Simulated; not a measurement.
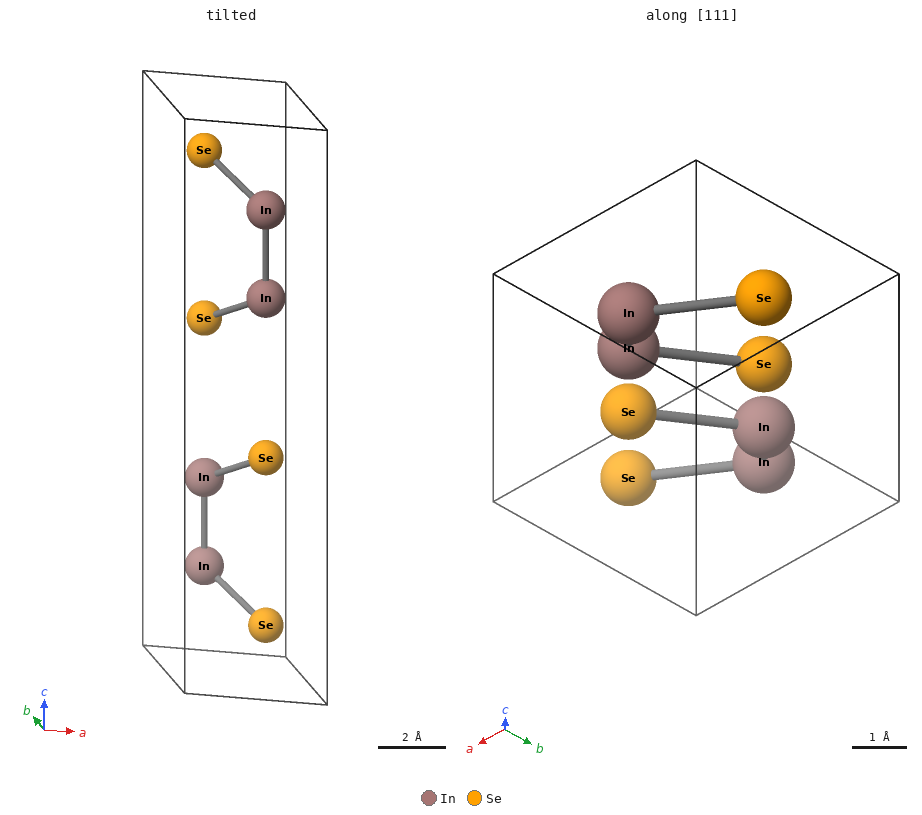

Ball-and-stick drawing of the structure, looking slightly off an axis and along [111]. Atoms at the boundary of the conventional unit cell (the box) are drawn once for each face, edge or corner they touch.

- The formula is InSe.
- Space group: P6_3/mmc (No. 194). Lattice: primitive hexagonal.
- The cell has 8 atoms, namely 4 In, 4 Se.
- Each In atom has three Se and one In in a distorted tetrahedral arrangement (about 2.8 Å to Se, 2.8 Å to In) around it. Se is coordinated by three In in a trigonal pyramidal arrangement at about 2.8 Å.
- The bonds build InSe layers parallel to (001).

Origin of the cell: a structure as deposited in the Crystallography Open Database. The cell was then strained or its atoms displaced on purpose. It was the input of a calculation with the program.

At this level of theory the run's own cell isn't at rest (stretched, at -4 GPa and forces up to 0.8 eV/Å), so its distances can differ from those at equilibrium, the more so the softer the solid.

Timing: the PBE single point behind this (8 atoms in its input) took 17 s of wall time on 2 threads of Arm Neoverse V2, with a peak memory of 0.94 GiB. Command: `dft run input.yaml --threads 2 --pin off --max-ram 5120MiB --backend cpu --events-out ev --progress --plain --runs-dir out`. The host was shared, and the program was a development build.
